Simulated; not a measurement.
**Single-point calculation of W**

- system: W (I4mm, 8 atoms in the cell)
- method: DFT PBEsol, scalar-relativistic, plane waves, PAW, no spin polarisation

The structure derives from an entry of the Crystallography Open Database. It belongs to a series of runs on one base structure; here: atom 1 (W) moved by (-0.450, +0.000) A along y and z. Figures and captions count atoms from 1; the log counts them from 0 in places.

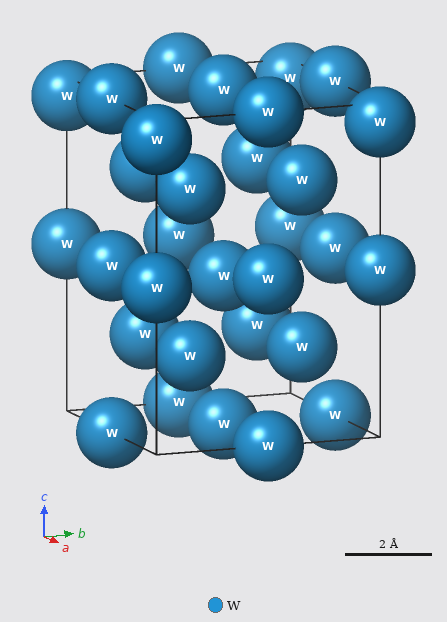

**Figure 1.** The input geometry (spheres-only view of the cell 2 times as large as that of the calculation, set on its symmetry axes, seen slightly off an axis). An atom can appear more than once, as a periodic image.

## Key numbers

| quantity | value |
| --- | --- |
| outcome | converged |
| space group (tolerance 0.01 Å) | I4mm (107) |
| electrons treated | 112 |
| free energy | −82047.6392 eV |
| Fermi energy | 21.831 eV |
| gap on the k-point mesh | none (metallic) |
| pressure | 5.70 GPa |
| largest force (length of the vector) | 3.817 eV/Å |
| hardware | 2 threads of Arm Neoverse V2, 24 GiB of memory available, shared host |
| wall time | 63 s (CPU time 2.1 min) |
| peak memory | 1.5 GiB |

## Remarks

Spin–orbit coupling is left out, which matters for W.

## Input file
```yaml
crystal:
  lattice:
    - [0.0, 3.9979915338, 3.9979915338]
    - [3.9979915338, 0.0, 3.9979915338]
    - [3.9979915338, 3.9979915338, 0.0]
  atoms:
    - { symbol: W, position: [-0.0562782582, 0.0562782582, -0.0562782582] }
    - { symbol: W, position: [0.0, 0.0, 0.5] }
    - { symbol: W, position: [0.0, 0.5, 0.0] }
    - { symbol: W, position: [0.0, 0.5, 0.5] }
    - { symbol: W, position: [0.5, 0.0, 0.0] }
    - { symbol: W, position: [0.5, 0.0, 0.5] }
    - { symbol: W, position: [0.5, 0.5, 0.0] }
    - { symbol: W, position: [0.5, 0.5, 0.5] }
basis:
  ecutwfc: 420
kpoints:
  mp_grid: { grid: [14, 14, 14] }
hamiltonian:
  xc: pbesol
scf:
  occupations: { method: gaussian, width: 0.15 }
output:
  forces: true
  stress: true
  eigenvalues: true
```

Command:
```bash
dft run input.yaml --threads 2 --pin off --max-ram 5120MiB --backend cpu --events-out ev --progress --plain --runs-dir out
```

## Output
```
Engine: dft, aarch64-unknown-linux-gnu
Pseudopotentials: kind: paw
Pseudopotential: W, paw, valence charge 14, recommended cutoff 420 eV (normal), W.paw
Functional definition: PBEsol
  exchange = pbesol_x
  correlation = pbesol_c
Crystal: 8 atoms, lattice volume = 127.807 Å³
Basis set: ecut = 420 eV, 2445 PW (Γ), exchange–correlation on 80×80×80 points (8 copies of the dense FFT grid, shifted against one another)
Bands: 68, of which v1, the nominal top of the filled ones, is band 56 counted from 1 (55 counted from 0)
Symmetry: 8 space group operations
Space group: I4mm (ITA 107), of the structure as read, at distance tolerance 5.0e-5 Å
k-points: 244 of 2744 (time reversal used)
Non-local potential: W, projectors of the file, l = 0: 3, l = 1: 2, l = 2: 2, l = 3: 1
PAW form: soft (Blöchl's): semilocal exchange-correlation on the pseudo side does not see the compensation charge
PAW frozen core: W, regenerated for the run's functional, and the local potential with it (the file was generated under x = pbe(κ = 0.804, μ = 0.2195149727645171), c = pbe(β = 0.06672455060314922))
PAW one-centre angular grid: W, 590 points (default); XC on 64 Gauss nodes
Initial density: superposition of atomic densities (neutral atoms: chi_scale 0, normalization atom), corrected by the library's trained network
Initial wavefunctions: pseudopotential atomic-orbital guess
Functional: x = pbesol(κ = 0.804, μ = 0.12345679012345678), c = pbesol(β = 0.046)
SCF iter   1: F=—  HF=-82047.660655 eV  |F-HF|=—  |Δ(HF+E_count)|=         —  Δρ=7.36e-3  dr2=1.14e-1  ethr=1.77e-3  ⟨swp⟩=4.6  Hψ=61705  notcnv=0
preconditioner: auto → Kerker (q_TF=auto, 2.669 Å⁻¹)  [metal: Δε(μ)=0.002 eV  Ē_g=4.738 eV  σ=0.150 eV  W_gap=0.01  n_scr=50 (ndim 8)  ℏωp=22.8 eV  f_vac=0.000  D(μ)=6.86/eV (n_scr^D=58)]
SCF iter   2: F=—  HF=-82047.646094 eV  |F-HF|=—  |Δ(HF+E_count)|=   1.46e-2  Δρ=4.15e-3  dr2=3.58e-2  ethr=1.02e-4  ⟨swp⟩=1.0  Hψ=19277  notcnv=0  defer=4
SCF iter   3: F=—  HF=-82047.639267 eV  |F-HF|=—  |Δ(HF+E_count)|=   6.83e-3  Δρ=5.10e-4  dr2=3.90e-4  ethr=3.19e-5  ⟨swp⟩=2.0  Hψ=20479  notcnv=0  defer=4
SCF iter   4: F=—  HF=-82047.639165 eV  |F-HF|=—  |Δ(HF+E_count)|=   1.02e-4  Δρ=9.27e-5  dr2=9.71e-6  ethr=3.48e-7  ⟨swp⟩=2.0  Hψ=21839  notcnv=0  defer=4
SCF iter   5: F=—  HF=-82047.639158 eV  |F-HF|=—  |Δ(HF+E_count)|=   7.27e-6  Δρ=2.00e-5  dr2=5.59e-7  ethr=8.67e-9  ⟨swp⟩=2.0  Hψ=21604  notcnv=0  defer=4
SCF iter   6: F=-82047.639158 eV  HF=-82047.639158 eV  |F-HF|=7.58e-9  |Δ(HF+E_count)|=   1.30e-7  Δρ=3.44e-6  dr2=1.60e-8  ethr=8.93e-11  ⟨swp⟩=10.7  Hψ=67649  notcnv=0
SCF 1 converged in 6 iterations: F = -82047.639158 eV  dr2 = 1.60e-8
  greatest PAW one-centre occupation: 1.000 electrons in one spin orbital (limit 2), on the W atom at site 5 (counted from 0), in its partial waves of l = 0
SCF converged after 6 iterations
Free energy (F): -82047.639158 eV
Harris-Foulkes:  -82047.639158 eV  (|F-HF|=7.58e-9)
Internal energy: -82047.559352 eV  (E = F + TS)
E sigma→0 (E₀):  -82047.599255 eV
Entropy (-TS):   -0.079805 eV (-9.976 meV/atom)
Fermi energy:    21.830898 eV
--- Per-component energies (eV) ---
  E_band       = -679.191921
  E_kinetic    = 3609.407859
  E_local      = -5000.038112  (includes V_loc(G=0)·N_el)
  E_nonlocal   = 31.096280
  E_hartree    = 1804.210556
  E_xc         = -2122.013904
  E_vxc        = -1909.526064  (∫ρ·V_xc dr)
  E_paw        = -67490.195738  (= ΣΔE_a)
  E_vpaw       = -1018.552361  (= ΣTr[D̂ρ^β])
  E_aug_tail   = -0.000581  (compensation charges beyond the density's cutoff)
  E_ewald      = -12881.800050
  E_core_change = 1.774337  (= ΣΔE_core)
  E_smearing   = -0.079805  (= −TS)
  E_closure    = 0.000000  (closes the sum)
  Σ components = -82047.639158   (vs F -82047.639158, Δ=0.00e0)
--- Forces (eV/Å), atoms counted from 1 ---
  atom   1  W      0.00000000     3.81698413     0.00000000
  atom   2  W     -2.37657237    -1.38152063     0.00000000
  atom   3  W     -0.00000000     0.79343046     0.00000000
  atom   4  W     -0.00000000    -1.38152063     2.37657237
  atom   5  W     -0.00000000    -1.38152063    -2.37657237
  atom   6  W     -0.00000000     0.79343046    -0.00000000
  atom   7  W      2.37657237    -1.38152063    -0.00000000
  atom   8  W      0.00000000     0.12226540     0.00000000
  max |Σ_I F_I| component: 2.79e-5 eV/Å
--- Stress (GPa, compression-positive) ---
        9.849006       0.000000       0.000000
        0.000000      -2.607224       0.000000
        0.000000       0.000000       9.849006
  P = ⅓ Tr σ = 5.6969 GPa (56.969 kbar)
--- Band table (eV; the first three rows and the last of 244) ---
  k-point 0: bands = ["-51.7301", "-51.6652", "-51.5952", "-51.5706", "-51.5706", "-51.5302", "-51.5187", "-51.4180", "-16.7466", "-16.7078", "-16.7078", "-16.6245", "-16.5421", "-16.5421", "-16.5095", "-15.8943", "-15.8943", "-15.8099", "-15.7956", "-15.7274", "-15.7274", "-15.5686", "-15.5686", "-15.5436", "-15.5085", "-15.5013", "-15.4007", "-15.4007", "-15.3859", "-15.2844", "-15.2384", "-15.2384", "12.6716", "15.9388", "15.9602", "16.0699", "16.0699", "16.1025", "16.1538", "16.2206", "16.9538", "17.2058", "17.2058", "20.3985", "20.3985", "20.5925", "20.9109", "20.9904", "21.0467", "21.0467", "21.1973", "21.1973", "21.2531", "21.4194", "22.4991", "22.6389", "22.6425", "22.6425", "23.8996", "24.1223", "25.0561", "25.0561", "25.0860", "26.7291", "26.7291", "26.7452", "26.7510", "26.9311"]
  k-point 1: bands = ["-51.7287", "-51.6652", "-51.5958", "-51.5713", "-51.5701", "-51.5307", "-51.5187", "-51.4181", "-16.7412", "-16.7010", "-16.6989", "-16.6154", "-16.5349", "-16.5334", "-16.5020", "-15.9038", "-15.8940", "-15.8092", "-15.7987", "-15.7293", "-15.7265", "-15.5769", "-15.5715", "-15.5478", "-15.5160", "-15.5043", "-15.4090", "-15.4023", "-15.3896", "-15.2882", "-15.2456", "-15.2382", "12.7302", "15.9674", "15.9866", "16.0934", "16.1133", "16.1504", "16.2024", "16.2648", "16.9880", "17.2438", "17.2462", "20.3454", "20.4000", "20.5925", "20.9084", "20.9385", "21.0387", "21.0748", "21.1178", "21.2317", "21.3062", "21.4267", "22.3252", "22.4967", "22.5587", "22.6416", "23.8218", "24.0886", "24.7968", "24.8069", "25.0177", "26.5538", "26.5987", "26.6956", "26.8213", "26.8378"]
  k-point 2: bands = ["-51.7248", "-51.6653", "-51.5975", "-51.5733", "-51.5686", "-51.5322", "-51.5188", "-51.4182", "-16.7252", "-16.6812", "-16.6744", "-16.5881", "-16.5140", "-16.5070", "-16.4804", "-15.9292", "-15.8956", "-15.8107", "-15.8058", "-15.7328", "-15.7225", "-15.6046", "-15.5822", "-15.5567", "-15.5403", "-15.5078", "-15.4404", "-15.4067", "-15.3951", "-15.3036", "-15.2598", "-15.2381", "12.9031", "15.9873", "16.0823", "16.2076", "16.2363", "16.2767", "16.3482", "16.4002", "17.0900", "17.3575", "17.3675", "20.1793", "20.3186", "20.6122", "20.7140", "20.9224", "20.9531", "21.1353", "21.1755", "21.3415", "21.3687", "21.4778", "21.9425", "22.2000", "22.3190", "22.4769", "23.5662", "23.9828", "24.1991", "24.2197", "24.8142", "26.2044", "26.2697", "26.4982", "26.5816", "26.7047"]
  k-point 243: bands = ["-51.6760", "-51.6655", "-51.6395", "-51.5709", "-51.5709", "-51.5299", "-51.5224", "-51.4246", "-16.5572", "-16.4819", "-16.4819", "-16.2542", "-16.2040", "-16.2040", "-16.0764", "-16.0764", "-15.9920", "-15.9658", "-15.9331", "-15.9170", "-15.9170", "-15.8151", "-15.8079", "-15.6201", "-15.6201", "-15.5212", "-15.5212", "-15.5180", "-15.5104", "-15.5030", "-15.3031", "-15.3031", "15.5568", "15.8075", "17.4335", "17.6328", "17.6433", "17.6433", "17.8868", "17.9705", "18.3178", "19.0534", "19.0615", "19.1075", "19.1075", "19.6190", "19.7023", "19.7023", "19.7786", "19.7786", "20.2026", "20.2486", "20.5073", "20.5073", "21.2092", "21.4916", "22.1208", "22.1208", "22.2569", "22.6155", "23.2343", "23.2343", "23.4102", "23.6880", "23.6880", "23.8675", "24.0891", "24.2519"]
```

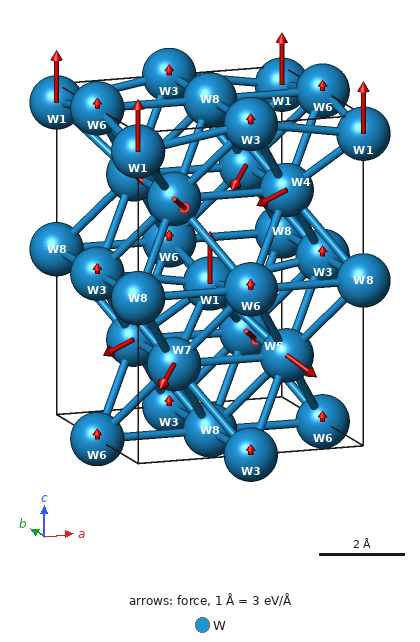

**Figure 2.** Forces on the atoms as red arrows (ball-and-stick view of the cell 2 times as large as that of the calculation, set on its symmetry axes, seen slightly off an axis; atoms are numbered from 1 in the order of the input); the smallest are left out. The largest act on W1 (3.82 eV/Å); W2, W4, W5, W7 (2.75 eV/Å). The geometry is not a stationary point of this energy.

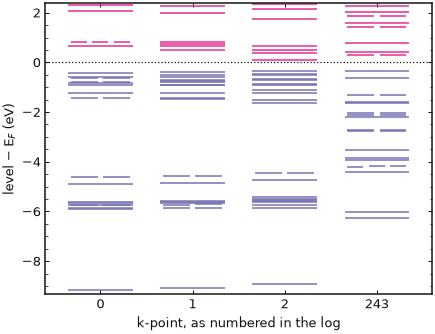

**Figure 3.** Kohn–Sham levels near the Fermi level (dotted) at the few k-points that the log prints; levels within 0.02 eV of each other stand side by side. The system is metallic on the full mesh.
